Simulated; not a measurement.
# Counting the atoms in a cell of Ti₂Ga₃

Ti₂Ga₃ in the tetragonal space group P4/m; a = 6.209 Å and c = 3.941 Å. The picture shows the structure after relaxing cell and atoms with PBEsol.

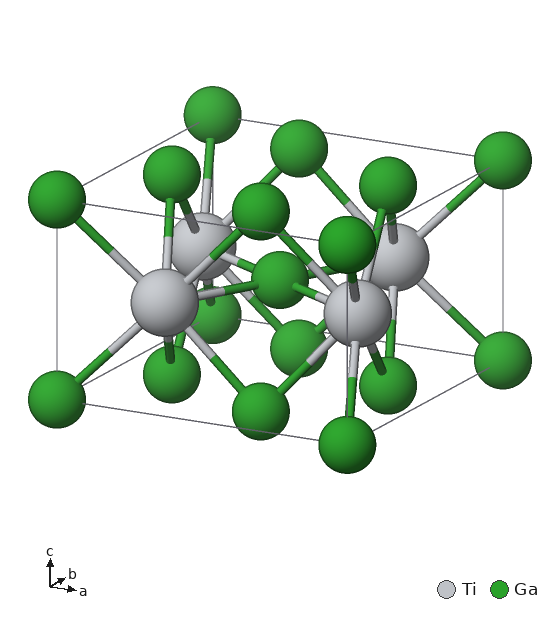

The picture shows more atoms than one cell owns: a corner is shared by eight cells, an edge by four and a face by two. That gives:

| element | place | drawn | share of each | atoms |
| --- | --- | --- | --- | --- |
| Ti | inside | 4 | 1 | 4 |
| Ga | at a corner | 8 | 1/8 | 1 |
| Ga | on a face | 8 | 1/2 | 4 |
| Ga | inside | 1 | 1 | 1 |

So the cell holds 4 Ti and 6 Ga, which is two formula units of Ti₂Ga₃.

Its volume is 151.93 Å³ and the atoms in it weigh 609.81 u, so the density is 609.81 × 1.6605 / 151.93 = 6.66 g/cm³.

The structure is taken as given: this run doesn't tell whether it is the form that the compound takes at room conditions.

Measured cost: 70 s on 4 threads of Arm Neoverse V1, shared host (cell relaxation, PBEsol, Ti2Ga3, 10 atoms, k-mesh 6×6×10, cutoff 420 eV).
